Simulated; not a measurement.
GdBi: single-point calculation

- system: GdBi (4 atoms in the cell)
- method: DFT PBE+U, scalar-relativistic, plane waves, PAW, Ueff = 6 eV on Gd f, spin-polarised

The structure derives from a Materials Project entry. Figures and captions count atoms from 1; the log counts them from 0 in places.

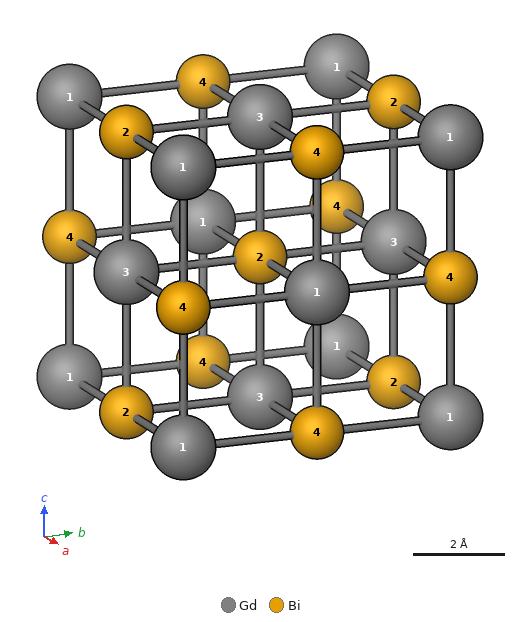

The structure as given in the input (ball-and-stick view of the cell 2 times as large as that of the calculation, set on its symmetry axes, seen slightly off an axis; atoms are numbered from 1 in the order of the input). Near neighbours in the crystal (not all of them lie inside the picture): Gd has 6 Bi at 3.20 Å; Bi has 6 Gd at 3.20 Å.

Input file
```yaml
crystal:
  lattice:
    - [0.0, 3.1984019428, -3.1984019428]
    - [0.0, 3.1984019428, 3.1984019428]
    - [6.3968038856, 0.0, 0.0]
  atoms:
    - { symbol: Gd, position: [0.0, 0.0, 0.0], spin: 7.0 }
    - { symbol: Bi, position: [0.0, 1.0, 0.5] }
    - { symbol: Gd, position: [0.5, 0.5, 0.5], spin: -7.0 }
    - { symbol: Bi, position: [0.5, 1.5, 1.0] }
basis:
  ecutwfc: 420
  ecutrho_ratio: 4
kpoints:
  mp_grid: { grid: [3, 3, 2] }
hamiltonian:
  xc: pbe
  hubbard: { sites: [{ species: Gd, l: f, u_eff: 6.0 }] }
scf:
  occupations: { method: gaussian, width: 0.05 }
output:
  forces: true
  stress: true
  eigenvalues: true
  populations: true
  hubbard: { sites: [{ species: Gd, l: f }] }
magnetization:
  spin_polarized: true
```

Machine: 4 threads of Intel Xeon @ 2.70GHz, 189 GiB of memory available, shared host.

Run as:
```bash
dft run input.yaml --threads 4 --pin off --max-ram 10240MiB --backend cpu --events-out ev --progress --plain --runs-dir out
```

Log
```
Gd: projections on atomic orbitals take those of the free atom [Kr 4d10] 4f7 5s2 5p6 5d1 6s2, of charge +0.00 (hamiltonian.pseudopotentials.projection_atoms); the dataset's partial waves leave at most 2.5e-4 of an orbital's norm unspanned inside its sphere
Bi: projections on atomic orbitals take those of the free atom [Xe 4f14] 5d10 6s2 6p3, of charge +0.00 (hamiltonian.pseudopotentials.projection_atoms); the dataset's partial waves leave at most 4.7e-5 of an orbital's norm unspanned inside its sphere
Engine: dft, x86_64-unknown-linux-gnu
Pseudopotentials: kind: paw
Pseudopotential: Gd, paw, valence charge 18, recommended cutoff 420 eV (normal), Gd.paw
Pseudopotential: Bi, paw, valence charge 15, recommended cutoff 420 eV (normal), Bi.paw
Functional definition: PBE
  parameter kappa = 0.804
  parameter beta = 0.06672455060314922
  exchange = pbe_x(kappa = kappa, mu = beta*pi^2/3)
  correlation = pbe_c(beta = beta)
Crystal: 4 atoms, lattice volume = 130.876 Å³
Basis set: ecut = 420 eV, 2541 PW (Γ), exchange–correlation on 64×64×90 points (8 copies of the dense FFT grid, shifted against one another)
Bands: 48, of which v1, the nominal top of the filled ones, is band 33 counted from 1 (32 counted from 0)
Symmetry: 16 space group operations
Space group: P4/mmm (ITA 123), of the structure as read, at distance tolerance 5.1e-5 Å
Magnetic group: BNS 123.350 (UNI 1010), of the structure as read, at distance tolerance 5.1e-5 Å
k-points: 6 of 18
Non-local potential: Gd, projectors of the file, l = 0: 3, l = 1: 2, l = 2: 2, l = 3: 3
Non-local potential: Bi, projectors of the file, l = 0: 2, l = 1: 2, l = 2: 2, l = 3: 2
PAW form: soft (Blöchl's): semilocal exchange-correlation on the pseudo side does not see the compensation charge
PAW one-centre angular grid: Gd, 590 points (default); XC on 64 Gauss nodes
PAW one-centre angular grid: Bi, 590 points (default); XC on 64 Gauss nodes
Initial density: superposition of atomic densities (chi_scale 0.1, normalization cell, long waves kept (reshape's long-wave potential 0.00 eV rms))
Starting moments: Σ|m| = 14 μB on 2 of 4 sites
Starting magnetic order: antiferromagnet; a translation exchanges its spin sublattices: spin-degenerate at every k-point
Initial wavefunctions: pseudopotential atomic-orbital guess
Functional: x = pbe(κ = 0.804, μ = 0.2195149727645171), c = pbe(β = 0.06672455060314922)
the translation (0.5, 0.5, 0.5) carries every atom to within crystal.symmetry.tolerance of an atom of its element with the starting moment reversed, but both spin channels are solved: the dense FFT box has an odd point count along it
SCF iter   1: F=—  HF=-43459.921195 eV  |F-HF|=—  |Δ(HF+E_count)|=         —  Δρ=2.61e-2 (↑2.61e-2 ↓2.61e-2)  dr2=2.59e0  dr2_m=4.51e-1  M=0.000 μB ∫|m|=14.325 μB  β_m=0.30  ethr=3.10e-3  ⟨swp⟩=5.2  Hψ=2023  notcnv=0  defer=11
Mixer restart at iter 1: flushing history
preconditioner: auto → Resta (q_TF=auto, 2.434 Å⁻¹)  ε∞=3.7  [insulator: Δε(μ)=0.066 eV  Ē_g=15.572 eV  σ=0.050 eV  W_gap=0.63  n_scr=36 (ndim 8)  ℏωp=25.6 eV  f_vac=0.000  D(μ)=6.18/eV (n_scr^D=48)  ε∞_Penn≈3.7]
spin=Collinear: Resta preconditioning applied to the charge; magnetization (m = ρ↑ − ρ↓) channel mixes plain (no charge-response kernel on spin).
SCF iter   2: F=—  HF=-43459.415259 eV  |F-HF|=—  |Δ(HF+E_count)|=   5.06e-1  Δρ=2.05e-2 (↑2.05e-2 ↓2.05e-2)  dr2=6.67e-1  dr2_m=3.38e-1  M=0.000 μB ∫|m|=14.269 μB  β_m=0.55  ethr=3.10e-3  ⟨swp⟩=3.3  Hψ=891  notcnv=0  defer=112
SCF iter   3: F=—  HF=-43460.345032 eV  |F-HF|=—  |Δ(HF+E_count)|=   9.30e-1  Δρ=9.70e-3 (↑9.69e-3 ↓9.70e-3)  dr2=3.83e-2  dr2_m=9.56e-2  M=0.000 μB ∫|m|=14.400 μB  β_m=0.70  ethr=1.01e-3  ⟨swp⟩=3.0  Hψ=1110  notcnv=0  defer=112
SCF iter   4: F=—  HF=-43460.638203 eV  |F-HF|=—  |Δ(HF+E_count)|=   2.93e-1  Δρ=1.56e-3 (↑1.56e-3 ↓1.56e-3)  dr2=6.39e-3  dr2_m=1.02e-3  M=0.000 μB ∫|m|=14.451 μB  β_m=0.66  ethr=5.80e-5  ⟨swp⟩=3.0  Hψ=1162  notcnv=0  defer=114
SCF iter   5: F=—  HF=-43460.636082 eV  |F-HF|=—  |Δ(HF+E_count)|=   2.12e-3  Δρ=4.36e-4 (↑4.36e-4 ↓4.35e-4)  dr2=5.84e-4  dr2_m=3.49e-5  M=0.000 μB ∫|m|=14.459 μB  β_m=0.79  ethr=9.68e-6  ⟨swp⟩=2.0  Hψ=1024  notcnv=0  defer=114
SCF iter   6: F=—  HF=-43460.636159 eV  |F-HF|=—  |Δ(HF+E_count)|=   7.62e-5  Δρ=8.39e-5 (↑8.39e-5 ↓8.35e-5)  dr2=1.62e-5  dr2_m=3.85e-6  M=0.000 μB ∫|m|=14.466 μB  β_m=0.90  ethr=8.85e-7  ⟨swp⟩=2.0  Hψ=1001  notcnv=0  defer=114
SCF iter   7: F=—  HF=-43460.636180 eV  |F-HF|=—  |Δ(HF+E_count)|=   2.12e-5  Δρ=4.71e-5 (↑4.71e-5 ↓4.69e-5)  dr2=5.64e-6  dr2_m=1.10e-6  M=0.000 μB ∫|m|=14.469 μB  β_m=0.87  ethr=2.46e-8  ⟨swp⟩=2.2  Hψ=977  notcnv=0  defer=114
SCF iter   8: F=—  HF=-43460.636186 eV  |F-HF|=—  |Δ(HF+E_count)|=   5.76e-6  Δρ=7.59e-6 (↑7.19e-6 ↓7.59e-6)  dr2=1.67e-7  dr2_m=3.66e-8  M=0.000 μB ∫|m|=14.469 μB  β_m=0.93  ethr=8.55e-9  ⟨swp⟩=2.0  Hψ=970  notcnv=0  defer=114
SCF iter   9: F=-43460.636186 eV  HF=-43460.636186 eV  |F-HF|=2.87e-8  |Δ(HF+E_count)|=   1.72e-7  Δρ=1.85e-6 (↑1.85e-6 ↓1.75e-6)  dr2=2.08e-8  dr2_m=7.67e-10  M=0.000 μB ∫|m|=14.469 μB  ethr=1.52e-10  ⟨swp⟩=10.7  Hψ=3452  notcnv=0
SCF 1 converged in 9 iterations: F = -43460.636186 eV  dr2 = 2.08e-8
  greatest PAW one-centre occupation: 0.998 electrons in one spin orbital (limit 2), on the Gd atom at site 2 (counted from 0), in its partial waves of l = 0
WARN: an SCF from ferromagnetic starting moments (-7.00, 0.00, -7.00, 0.00 Bohr magnetons, atom by atom) was not made, by what the run has read of turns of its moments that order reads lower: the deck asks for what bars it, or types moments that do (magnetization.spin_polarized, in the input reference, names some of the keys), or the run goes by scf.lower_state_search: light, the default, which as a rule tries one only behind a close that has lost an order of both signs, or on which an open d or half-filled 4f shell of a PAW file has lost a moment that was set nearer to Hund's than to what is left; or, under a Hubbard U, one that names an f shell that the input leaves bare beside given moments, or a larger moment for a shell of low spin that is given one. standard, with a start from the atoms, tries one behind each close (in a relaxation, ahead of its steps or at their end). To set out from that order, type those moments (crystal.atoms[].spin; where shells were raised to Hund's moment, beside crystal.symmetry.detect: false) under scf.lower_state_search: light. The bands of the close that named these starting moments, or of the one ahead of a search that led to it (under cold or Methfessel-Paxton smearing those of the Gaussian ahead of it) read a cost of -77.21 meV for the turn to them, carried on from a small turn
SCF converged after 9 iterations
Magnetization: 0.0001 μB (33.0001 up, 32.9999 down)
Absolute magnetization: 14.4702 μB (∫|ρ↑−ρ↓|, with the PAW one-centre terms)
Spin contamination: 7.0457 ħ² per cell (⟨S²⟩ above its minimum at these occupations)
Per-site moments (μB) at R_I (Å): [(7.090624869758345, 1.3193408014049999), (0.031367252072242134, 1.3193408014049999), (-7.090574015806151, 1.3193408014049999), (-0.031372416514740965, 1.3193408014049999)]
Free energy (F): -43460.636186 eV
Harris-Foulkes:  -43460.636186 eV  (|F-HF|=2.87e-8)
Internal energy: -43460.629842 eV  (E = F + TS)
E sigma→0 (E₀):  -43460.633014 eV
Entropy (-TS):   -0.006344 eV (-1.586 meV/atom)
Fermi energy:    11.303394 eV
--- Per-component energies (eV) ---
  E_band       = -313.297802
  E_kinetic    = 1415.466416
  E_local      = -7355.215254  (includes V_loc(G=0)·N_el)
  E_nonlocal   = 1685.030345
  E_hartree    = 2777.012110
  E_xc         = -769.474271
  E_vxc        = -795.428287  (∫ρ·V_xc dr)
  E_hubbard    = 0.137683  (on-site DFT+U / exact-exchange correction)
  E_vhub       = -41.836062  (the Hubbard potential's part of the band-sum identity)
  E_paw        = -34222.790536  (= ΣΔE_a)
  E_vpaw       = -775.334770  (= ΣTr[D̂ρ^β])
  E_aug_tail   = -0.000878  (compensation charges beyond the density's cutoff)
  E_ewald      = -6990.795457
  E_smearing   = -0.006344  (= −TS)
  E_closure    = 0.000000  (closes the sum)
  Σ components = -43460.636186   (vs F -43460.636186, Δ=0.00e0)
--- Forces (eV/Å), atoms counted from 1 ---
  atom   1  Gd     0.00000000    -0.00000000    -0.00000000
  atom   2  Bi     0.00000000     0.00000000     0.00000000
  atom   3  Gd     0.00000000     0.00000000     0.00000000
  atom   4  Bi     0.00000000     0.00000000    -0.00000000
  max |Σ_I F_I| component: 2.54e-29 eV/Å
--- Stress (GPa, compression-positive) ---
       -0.292412       0.000000       0.000000
        0.000000       0.110389       0.000000
        0.000000      -0.000000       0.110389
  P = ⅓ Tr σ = -0.0239 GPa (-0.239 kbar)
--- Band table (eV; the first three rows and the last of 12) ---
  k-point 0 ↑: bands = ["-34.5353", "-31.4145", "-11.8781", "-11.8462", "-11.8462", "-10.5558", "-10.5485", "-10.5344", "-10.5247", "-10.4924", "-10.4924", "-10.4885", "-10.4787", "-10.4757", "-10.4757", "-9.6051", "-9.5652", "-9.5652", "0.3927", "1.1544", "2.7428", "2.7444", "2.7469", "2.7469", "2.7557", "2.7557", "2.7570", "8.8208", "10.8528", "10.8528", "11.0271", "12.1477", "12.1621", "12.1621", "12.4399", "12.4399", "12.5704", "13.0510", "13.1430", "13.6307", "14.0097", "14.0404", "14.0866", "14.0866", "14.2012", "14.2172", "14.2250", "14.2696"]
  k-point 1 ↑: bands = ["-34.5352", "-31.4144", "-11.9331", "-11.8482", "-11.8482", "-10.6319", "-10.5330", "-10.5261", "-10.4917", "-10.4877", "-10.4846", "-10.4846", "-10.4845", "-10.4845", "-10.4795", "-9.5606", "-9.5606", "-9.5170", "0.8748", "0.9101", "2.7446", "2.7474", "2.7474", "2.7570", "2.7570", "2.7571", "2.7695", "8.7021", "8.9389", "10.8946", "10.8946", "11.0683", "11.0683", "11.3906", "11.9290", "13.1632", "13.6763", "13.7554", "13.7554", "13.9942", "14.0441", "14.0623", "14.0822", "14.0822", "14.2069", "14.3976", "14.6462", "14.6462"]
  k-point 2 ↑: bands = ["-34.5346", "-31.4134", "-11.9043", "-11.8995", "-11.8784", "-10.6224", "-10.5893", "-10.5242", "-10.4964", "-10.4888", "-10.4838", "-10.4788", "-10.4780", "-10.4679", "-10.4540", "-9.5947", "-9.5752", "-9.4514", "0.9061", "1.3339", "2.7446", "2.7478", "2.7500", "2.7546", "2.7564", "2.7628", "2.7912", "8.3936", "8.9345", "9.1629", "9.9147", "10.2703", "10.3728", "12.8311", "12.8834", "13.5408", "13.5564", "13.7351", "14.0225", "14.0280", "14.0564", "14.0622", "14.1067", "14.2407", "14.2979", "14.4553", "14.8446", "14.9487"]
  k-point 5 ↓: bands = ["-34.5343", "-31.4122", "-11.9302", "-11.9145", "-11.8749", "-10.6247", "-10.5943", "-10.5013", "-10.4962", "-10.4890", "-10.4865", "-10.4770", "-10.4751", "-10.4747", "-10.4638", "-9.5919", "-9.5253", "-9.5037", "1.3028", "1.3332", "2.7483", "2.7483", "2.7515", "2.7521", "2.7550", "2.7840", "2.7891", "8.1267", "8.2787", "9.3794", "9.4576", "9.6628", "9.9452", "13.2961", "13.3944", "13.7359", "13.8328", "13.9067", "13.9580", "14.0017", "14.0582", "14.0924", "14.1673", "14.1806", "14.2238", "14.6465", "14.8942", "15.2600"]
Occupation matrices written to [file]
--- Löwdin populations: 4 sites ---
  site symbol       q [e]    m [muB]
     0     Gd     17.5398     7.2026
     1     Bi     15.4203     0.0630
     2     Gd     17.5398    -7.2025
     3     Bi     15.4203    -0.0630
  spilling = 0.001209 (of n_electrons = 66.000000)
--- Occupation matrices: 2 shells (run DFT+U table (all-electron-ortho-atomic); ε = 1.02e-3) ---
  Gd0 f_4F: site group Oh (m-3m); on the run's cell D4h (4/mmm)
  Gd0 f_4F up     Tr n = 6.9978  λ = 1.000 1.000 1.000 1.000 1.000 1.000 1.000  [7× z3 0.14 (T1u 0.43) T1u(0.43)/Eu(0.57)]
  Gd0 f_4F dn     Tr n = 0.0208  λ = 0.000 0.002 0.002 0.002 0.004 0.005 0.005  [xyz 1.00 (A2u 1.00) A2u(1.00)/B2u(1.00) | 3× z(x2-y2) 0.33 (T2u 0.99) T2u(0.99)/Eu(0.67) | 3× z3 0.33 (T1u 0.99) T1u(0.99)/Eu(0.67)]
  Gd2 f_4F: site group Oh (m-3m); on the run's cell D4h (4/mmm)
  Gd2 f_4F up     Tr n = 0.0208  λ = 0.000 0.002 0.002 0.002 0.004 0.005 0.005  [xyz 1.00 (A2u 1.00) A2u(1.00)/B2u(1.00) | 3× z(x2-y2) 0.33 (T2u 0.99) T2u(0.99)/Eu(0.67) | 3× z3 0.33 (T1u 0.99) T1u(0.99)/Eu(0.67)]
  Gd2 f_4F dn     Tr n = 6.9978  λ = 1.000 1.000 1.000 1.000 1.000 1.000 1.000  [7× z3 0.14 (T1u 0.43) T1u(0.43)/Eu(0.57)]
  Tr n, λ and their labels are of the run-group-symmetrised matrices; stabiliser: 32 of 64 elements of G0×{1,Θ} (closed), max defect 1.9e-6 at τ = 2.2e-4
```

File populations.tsv
```
# site	symbol	l	j	q_up	q_dn
# orbitals = lowdin
# n_electrons = 66.000000
# spilling = 0.001209
# projection_atom_Gd: [Kr 4d10] 4f7 5s2 5p6 5d1 6s2
# projection_atom_Bi: [Xe 4f14] 5d10 6s2 6p3
0	Gd	0_5S	-	0.987834	0.990286
0	Gd	0_6S	-	0.235226	0.217012
0	Gd	1_5P	-	2.994945	2.991761
0	Gd	2_5D	-	1.154887	0.945274
0	Gd	3_4F	-	6.998293	0.024234
1	Bi	0_6S	-	0.831010	0.829619
1	Bi	1_6P	-	1.916911	1.855063
1	Bi	2_5D	-	4.993763	4.993967
2	Gd	0_5S	-	0.990286	0.987834
2	Gd	0_6S	-	0.217016	0.235227
2	Gd	1_5P	-	2.991761	2.994945
2	Gd	2_5D	-	0.945363	1.154832
2	Gd	3_4F	-	0.024239	6.998292
3	Bi	0_6S	-	0.829619	0.831011
3	Bi	1_6P	-	1.855060	1.916920
3	Bi	2_5D	-	4.993968	4.993763
```

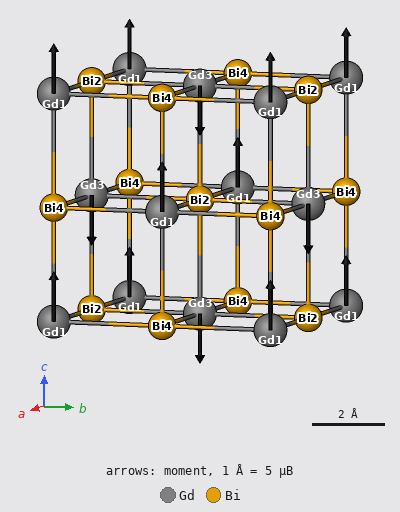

Magnetic moments of the sites as black arrows (ball-and-stick view of the cell 2 times as large as that of the calculation, set on its symmetry axes, seen slightly off an axis; atoms are numbered from 1 in the order of the input); small moments hardly show. The run is collinear, so the axis drawn is arbitrary. Site moments: Gd1 (7.09 μB); Gd3 (−7.09 μB). They are counted near the atoms and needn't add up to the moment of the cell.

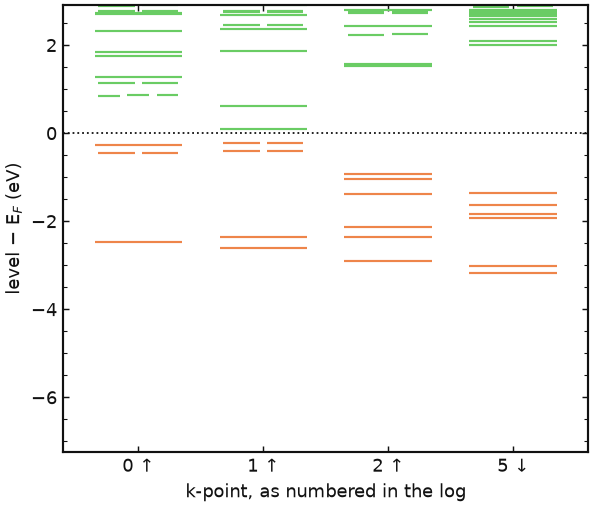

Kohn–Sham levels near the Fermi level (dotted) at the few k-points that the log prints; levels within 0.02 eV of each other stand side by side. The system is metallic on the full mesh.

Results in brief

- outcome: converged
- space group (tolerance 0.01 Å): Fm-3m (225)
- electrons treated: 66
- free energy: −43460.6362 eV
- Fermi energy: 11.303 eV
- gap on the k-point mesh: none (metallic)
- net moment of the cell: 0.00 μB
- integrated absolute moment: 14.47 μB
- pressure: −0.02 GPa
- largest force (length of the vector): under 0.001 eV/Å
- wall time: 5.1 s (CPU time 14 s)
- peak memory: 0.57 GiB

Notes

The k-point mesh is coarse (a preliminary or cheap run), so energies and forces are approximate. The electronic state found may not be the lowest one. Warnings of the run: another magnetic order may lie lower. DFT+U on an f shell has many self-consistent states, and spin–orbit coupling is left out here.
